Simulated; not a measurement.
# The crystal structure of PbSe

PbSe, monoclinic, space group C2/m (No. 12), with a = 24.280 Å, b = 4.278 Å, c = 4.278 Å and β = 100.1°. Cell and atoms were relaxed with LDA.

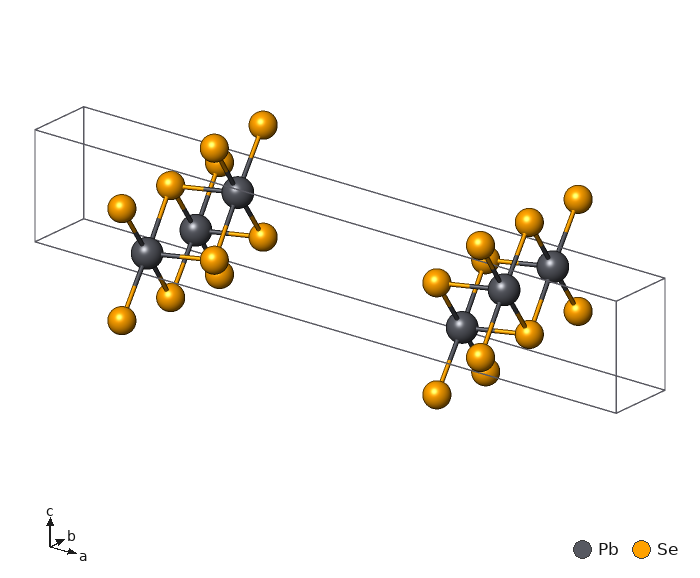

The frame is the conventional cell. Atoms beyond the cell are drawn where they complete the neighbours of those inside.

Around each Pb lie five Se, at the corners of a distorted square pyramid, one at 2.76 Å and four at 3.02–3.03 Å. The PbSe₅ square pyramids share edges and corners with one another. Each Se is bound to five Pb. The bonds drawn link the atoms into layers; none run from one layer to the next.

The conventional cell holds 4 formula units in 437.5 Å³, which makes a density of 4.34 g/cm³. This is not the usual form of PbSe, which has the space group Fm3̄m.

Measured cost: 2.1 min on 2 threads of Intel Xeon Platinum 8259CL at 2.50GHz (Skylake/Cascade Lake), shared host (cell relaxation, LDA, PbSe, 4 atoms, k-mesh 6×6×6, cutoff 420 eV).
